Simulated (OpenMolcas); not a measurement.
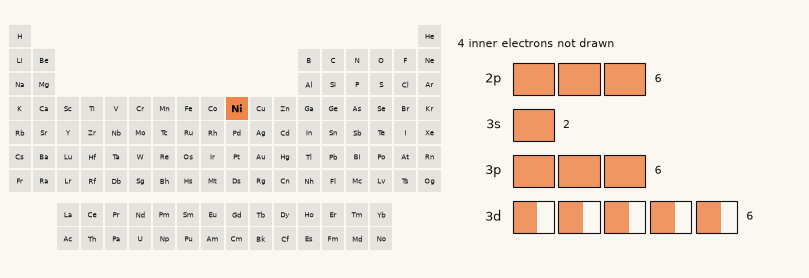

*Left, the place of nickel in the periodic table; right, the outer shells of the leading configuration of the lowest level: a box for each of the 2l + 1 orbitals, shaded by the share of the shell that is filled, with the electron count at the right.*

Run report: Ni⁴⁺, multiconfigurational calculation (part 1 of 2)

System: Ni⁴⁺, among 6 point charges of −2 e at 2.03 Å, octahedron (Oh), whose field is part of the energies.
Method: state-averaged CASSCF, active space 6 electrons in the shell 3d, basis ANO-RCC-VDZP, DKH2 scalar Hamiltonian, spin-orbit coupling by RASSI with atomic mean-field integrals (OpenMolcas).

Input file:
```
&GATEWAY
Coord
1

Ni 0.0 0.0 0.0
Basis=ANO-RCC-VDZP
Group=XYZ
NoMove
AngMom=0.0 0.0 0.0
AMFI
XField
3 Angstrom 0
2.030000 0.000000 0.000000 -2.000000
0.000000 2.030000 0.000000 -2.000000
0.000000 0.000000 2.030000 -2.000000
&SEWARD
&RASSCF
FileOrb=start.orb
Symmetry=1
Spin=5
nActEl=6 0 0
Inactive=3 6
Ras2=5 0
CIRoot=5 5 1
SDav=5
CIMx=300
Iter=120 100
PrWF=0.3
OrbListing=Nothing
MaxOrb=0
>>> COPY $Project.JobIph JOB001
&RASSCF
FileOrb=start.orb
Symmetry=1
Spin=3
nActEl=6 0 0
Inactive=3 6
Ras2=5 0
CIRoot=45 45 1
SDav=45
CIMx=300
Iter=120 100
PrWF=0.3
OrbListing=Nothing
MaxOrb=0
>>> COPY $Project.JobIph JOB002
&RASSCF
FileOrb=start.orb
Symmetry=1
Spin=1
nActEl=6 0 0
Inactive=3 6
Ras2=5 0
CIRoot=50 50 1
SDav=50
CIMx=300
Iter=120 100
PrWF=0.3
OrbListing=Nothing
MaxOrb=0
>>> COPY $Project.JobIph JOB003
&RASSI
NrOfJobIphs=3 5 45 50
1 2 3 4 5
1 2 3 4 5 6 7 8 9 10 11 12 13 14 15 16 17 18 19 20 21 22 23 24 25 26 27
28 29 30 31 32 33 34 35 36 37 38 39 40 41 42 43 44 45
1 2 3 4 5 6 7 8 9 10 11 12 13 14 15 16 17 18 19 20 21 22 23 24 25 26 27
28 29 30 31 32 33 34 35 36 37 38 39 40 41 42 43 44 45 46 47 48 49 50
IphNames
JOB001
JOB002
JOB003
EJob
SpinOrbit
DIPRint=1.0
SOCoupling=1000.0
Subsets=2
Property=9
'ANGMOM' 1 'ANGMOM' 2 'ANGMOM' 3 'MLTPL  1' 1 'MLTPL  1' 2 'MLTPL  1' 3
'AMFI' 1 'AMFI' 2 'AMFI' 3
SOProperty=3
'ANGMOM' 1 'ANGMOM' 2 'ANGMOM' 3
```

The file start.orb holds starting orbitals from an earlier step. A driver script formed the levels outside the program, from RASSI's spin-orbit matrix and the active-space energies, averaged over the components of each term or state.

Hardware: 1 thread of AMD EPYC 7571, 12 GiB of memory available, shared host.

Launched with:
```bash
OMP_NUM_THREADS=1 MOLCAS_MEM=1689 MOLCAS_PROJECT=a pymolcas a.inp > a.log  # once for each step of the input, in one work folder
```

Output (extracts):
```
--- SEWARD ---
Basis set label: NI.ANO-RCC...5S4P2D1F.

      Electronic valence basis set:
      ------------------
      Associated Effective Charge  28.000000 au
      Associated Actual Charge     28.000000 au
      Nuclear Model: Point charge

      Shell  nPrim  nBasis  Cartesian Spherical Contaminant
         s      21       5        X
         p      15       4        X
         d      10       2                 X
         f       6       1                 X
                  Relativistic Douglas-Kroll-Hess integrals:
                    - DKH order of Hamiltonian: 2
                    - DKH order of Properties : 0
                  Atomic mean-field integrals
--- RASSCF ---
Wave function specifications:
      -----------------------------

      Number of closed shell electrons          18
      Number of electrons in active shells       6
      Max number of holes in RAS1 space          0
      Max nr of electrons in RAS3 space          0
      Number of inactive orbitals                9
      Number of active orbitals                  5
      Number of secondary orbitals              20
      Spin quantum number                      2.0
      State symmetry                             1
Orbital specifications:
      -----------------------

      Symmetry species                           1   2
                                                ag  au
      Frozen orbitals                            0   0
      Inactive orbitals                          3   6
      Active orbitals                            5   0
      RAS1 orbitals                              0   0
      RAS2 orbitals                              5   0
      RAS3 orbitals                              0   0
      Secondary orbitals                         7  13
      Deleted orbitals                           0   0
      Number of basis functions                 15  19
      Number of CSFs                             5
      Number of root(s) required                 5
      Iter CI   SX   CI       RASSCF       Energy    max ROT     max BLB   max BLB  Level Ln srch  Step   QN
          iter iter root      energy       change     param      element    value   shift minimum  type update
 Nr of preliminary CI iterations:   1
      Total energies have been shifted. Add                -1000.00 au
        1   1    5    0  -526.62329267    0.00E+00  -2.09E-01*   6  13 1  8.77E-01*  0.00   0.00    SX    NO
        2   1    5    0  -527.46785730   -8.45E-01*  3.85E-02    6  12 2  4.08E-01*  0.00   0.00    SX    NO
        3   1    5    0  -527.50405026   -3.62E-02* -3.28E-02    4  10 2 -9.85E-02*  0.00   0.00    SX    NO
        4   1    5    0  -527.51144902   -7.40E-03* -1.77E-02    5  11 2  7.46E-02*  0.00   0.00    SX    NO
        5   1    4    0  -527.51371683   -2.27E-03* -6.55E-03    6  12 2 -4.15E-02*  0.00   0.63    QN   YES
        6   1    4    0  -527.51498041   -1.26E-03* -2.98E-04    4  11 1  1.16E-03*  0.00   1.04    QN   YES
        7   1    3    0  -527.51498227   -1.86E-06* -4.03E-06    4  10 2  5.58E-05   0.00   1.00    QN   YES
        8   1    3    0  -527.51498228   -1.26E-09   5.88E-07    5  11 2  6.81E-06   0.00   1.14    QN   YES
      Convergence after  8 iterations
        9   1    3    0  -527.51498228   -2.18E-11   5.88E-07    3   9 1 -2.00E-08   0.00   1.14    QN   YES
      Natural orbitals and occupation numbers for root  1
      sym 1:   2.000000   1.000000   1.000000   1.000000   1.000000
      Natural orbitals and occupation numbers for root  2
      sym 1:   1.000000   2.000000   1.000000   1.000000   1.000000
      Natural orbitals and occupation numbers for root  3
      sym 1:   1.000000   1.000000   1.000000   2.000000   1.000000
::    RASSCF root number  1 Total energy:  -1527.51896521
::    RASSCF root number  2 Total energy:  -1527.51896521
::    RASSCF root number  3 Total energy:  -1527.51896521
::    RASSCF root number  4 Total energy:  -1527.50900787
::    RASSCF root number  5 Total energy:  -1527.50900787
--- RASSCF ---
Wave function specifications:
      -----------------------------

      Number of closed shell electrons          18
      Number of electrons in active shells       6
      Max number of holes in RAS1 space          0
      Max nr of electrons in RAS3 space          0
      Number of inactive orbitals                9
      Number of active orbitals                  5
      Number of secondary orbitals              20
      Spin quantum number                      1.0
      State symmetry                             1
Orbital specifications:
      -----------------------

      Symmetry species                           1   2
                                                ag  au
      Frozen orbitals                            0   0
      Inactive orbitals                          3   6
      Active orbitals                            5   0
      RAS1 orbitals                              0   0
      RAS2 orbitals                              5   0
      RAS3 orbitals                              0   0
      Secondary orbitals                         7  13
      Deleted orbitals                           0   0
      Number of basis functions                 15  19
      Number of CSFs                            45
      Number of root(s) required                45
      Iter CI   SX   CI       RASSCF       Energy    max ROT     max BLB   max BLB  Level Ln srch  Step   QN
          iter iter root      energy       change     param      element    value   shift minimum  type update
 Nr of preliminary CI iterations:   1
      Total energies have been shifted. Add                -1000.00 au
        1   1    3    0  -527.31147803    0.00E+00  -8.68E-03    8  15 1 -2.39E-02*  0.00   0.00    SX    NO
        2   1    4    0  -527.31211271   -6.35E-04*  3.48E-03    6  10 2 -1.89E-02*  0.00   0.00    SX    NO
        3   1    4    0  -527.31223080   -1.18E-04*  2.28E-03    6  10 2  8.98E-03*  0.00   0.00    SX    NO
        4   1    4    0  -527.31227077   -4.00E-05*  1.34E-03    6  10 2 -5.65E-03*  0.00   0.00    SX    NO
        5   1    4    0  -527.31228507   -1.43E-05*  5.00E-04    6  10 2  3.34E-03*  0.00   0.63    QN   YES
        6   1    3    0  -527.31229297   -7.90E-06* -1.04E-06    8  15 1 -4.33E-06   0.00   1.00    QN   YES
        7   1    2    0  -527.31229297   -2.41E-11  -2.55E-08    6  10 2 -2.31E-07   0.00   1.01    QN   YES
      Convergence after  7 iterations
        8   1    2    0  -527.31229297   -1.59E-12  -2.55E-08    6  10 2 -3.25E-08   0.00   1.01    QN   YES
      Natural orbitals and occupation numbers for root  1
      sym 1:   1.519364   1.596922   0.898662   0.631784   1.353268
      Natural orbitals and occupation numbers for root  2
      sym 1:   0.627329   1.522956   1.593685   0.903021   1.353010
      Natural orbitals and occupation numbers for root  3
      sym 1:   0.780688   1.429020   1.450768   0.746425   1.593099
::    RASSCF root number  1 Total energy:  -1527.38889887
::    RASSCF root number  2 Total energy:  -1527.38889887
::    RASSCF root number  3 Total energy:  -1527.38889887
::    RASSCF root number  4 Total energy:  -1527.38602061
::    RASSCF root number  5 Total energy:  -1527.38602061
::    RASSCF root number  6 Total energy:  -1527.38602061
::    RASSCF root number  7 Total energy:  -1527.38082481
::    RASSCF root number  8 Total energy:  -1527.38082481
::    RASSCF root number  9 Total energy:  -1527.38082481
::    RASSCF root number 10 Total energy:  -1527.37956734
::    RASSCF root number 11 Total energy:  -1527.37956734
::    RASSCF root number 12 Total energy:  -1527.36931977
::    RASSCF root number 13 Total energy:  -1527.36931977
::    RASSCF root number 14 Total energy:  -1527.36931977
::    RASSCF root number 15 Total energy:  -1527.36263991
::    RASSCF root number 16 Total energy:  -1527.36263991
::    RASSCF root number 17 Total energy:  -1527.36263991
::    RASSCF root number 18 Total energy:  -1527.36047337
::    RASSCF root number 19 Total energy:  -1527.36047337
::    RASSCF root number 20 Total energy:  -1527.36047337
::    RASSCF root number 21 Total energy:  -1527.36003604
::    RASSCF root number 22 Total energy:  -1527.35216212
::    RASSCF root number 23 Total energy:  -1527.35216212
::    RASSCF root number 24 Total energy:  -1527.35216212
::    RASSCF root number 25 Total energy:  -1527.34726403
::    RASSCF root number 26 Total energy:  -1527.34726403
::    RASSCF root number 27 Total energy:  -1527.34369879
::    RASSCF root number 28 Total energy:  -1527.34369879
::    RASSCF root number 29 Total energy:  -1527.34369879
::    RASSCF root number 30 Total energy:  -1527.34298205
--- RASSCF ---
Wave function specifications:
      -----------------------------

      Number of closed shell electrons          18
      Number of electrons in active shells       6
      Max number of holes in RAS1 space          0
      Max nr of electrons in RAS3 space          0
      Number of inactive orbitals                9
      Number of active orbitals                  5
      Number of secondary orbitals              20
      Spin quantum number                      0.0
      State symmetry                             1
Orbital specifications:
      -----------------------

      Symmetry species                           1   2
                                                ag  au
      Frozen orbitals                            0   0
      Inactive orbitals                          3   6
      Active orbitals                            5   0
      RAS1 orbitals                              0   0
      RAS2 orbitals                              5   0
      RAS3 orbitals                              0   0
      Secondary orbitals                         7  13
      Deleted orbitals                           0   0
      Number of basis functions                 15  19
      Number of CSFs                            50
      Number of root(s) required                50
      Iter CI   SX   CI       RASSCF       Energy    max ROT     max BLB   max BLB  Level Ln srch  Step   QN
          iter iter root      energy       change     param      element    value   shift minimum  type update
 Nr of preliminary CI iterations:   1
      Total energies have been shifted. Add                -1000.00 au
        1   1    3    0  -527.21135598    0.00E+00   3.21E-03    7  15 1 -8.89E-03*  0.00   0.00    SX    NO
        2   1    4    0  -527.21151466   -1.59E-04*  1.31E-03    4  11 2 -9.49E-03*  0.00   0.00    SX    NO
        3   1    4    0  -527.21154419   -2.95E-05*  8.60E-04    4  11 2  4.51E-03*  0.00   0.00    SX    NO
        4   1    4    0  -527.21155427   -1.01E-05* -5.04E-04    4  11 2 -2.85E-03*  0.00   0.00    SX    NO
        5   1    4    0  -527.21155788   -3.61E-06* -1.90E-04    4  11 2  1.68E-03*  0.00   0.63    QN   YES
        6   1    2    0  -527.21155990   -2.01E-06* -2.68E-07    7  15 1 -9.82E-07   0.00   1.00    QN   YES
        7   1    2    0  -527.21155990    2.27E-13   1.04E-08    4  11 2 -1.61E-07   0.00   0.30    QN   YES
      Convergence after  7 iterations
        8   1    2    0  -527.21155990   -4.55E-13   1.04E-08    4  11 2 -5.88E-08   0.00   0.30    QN   YES
      Natural orbitals and occupation numbers for root  1
      sym 1:   1.809573   1.809573   0.285640   0.285640   1.809573
      Natural orbitals and occupation numbers for root  2
      sym 1:   1.885169   1.270247   0.517542   1.570721   0.756321
      Natural orbitals and occupation numbers for root  3
      sym 1:   1.859595   1.758378   0.908671   1.106856   0.366501
::    RASSCF root number  1 Total energy:  -1527.32894466
::    RASSCF root number  2 Total energy:  -1527.32468970
::    RASSCF root number  3 Total energy:  -1527.32468970
::    RASSCF root number  4 Total energy:  -1527.32468970
::    RASSCF root number  5 Total energy:  -1527.32055014
::    RASSCF root number  6 Total energy:  -1527.32055014
::    RASSCF root number  7 Total energy:  -1527.32055014
::    RASSCF root number  8 Total energy:  -1527.31351546
::    RASSCF root number  9 Total energy:  -1527.31351546
::    RASSCF root number 10 Total energy:  -1527.31346229
::    RASSCF root number 11 Total energy:  -1527.31232067
::    RASSCF root number 12 Total energy:  -1527.31232067
::    RASSCF root number 13 Total energy:  -1527.31232067
::    RASSCF root number 14 Total energy:  -1527.30952004
::    RASSCF root number 15 Total energy:  -1527.30708907
::    RASSCF root number 16 Total energy:  -1527.30708907
::    RASSCF root number 17 Total energy:  -1527.30708907
::    RASSCF root number 18 Total energy:  -1527.30466632
::    RASSCF root number 19 Total energy:  -1527.30466632
::    RASSCF root number 20 Total energy:  -1527.29866724
::    RASSCF root number 21 Total energy:  -1527.29866724
::    RASSCF root number 22 Total energy:  -1527.29866724
::    RASSCF root number 23 Total energy:  -1527.26998842
::    RASSCF root number 24 Total energy:  -1527.25794113
::    RASSCF root number 25 Total energy:  -1527.25794113
::    RASSCF root number 26 Total energy:  -1527.25794113
::    RASSCF root number 27 Total energy:  -1527.24888007
::    RASSCF root number 28 Total energy:  -1527.24888007
::    RASSCF root number 29 Total energy:  -1527.21483935
::    RASSCF root number 30 Total energy:  -1527.21321124
```

(Continued in part 2.) Outcome of the run: converged.

Time and hardware: the OpenMolcas run behind this took 84 s on one thread of AMD EPYC 7571. The machine was shared with other jobs.
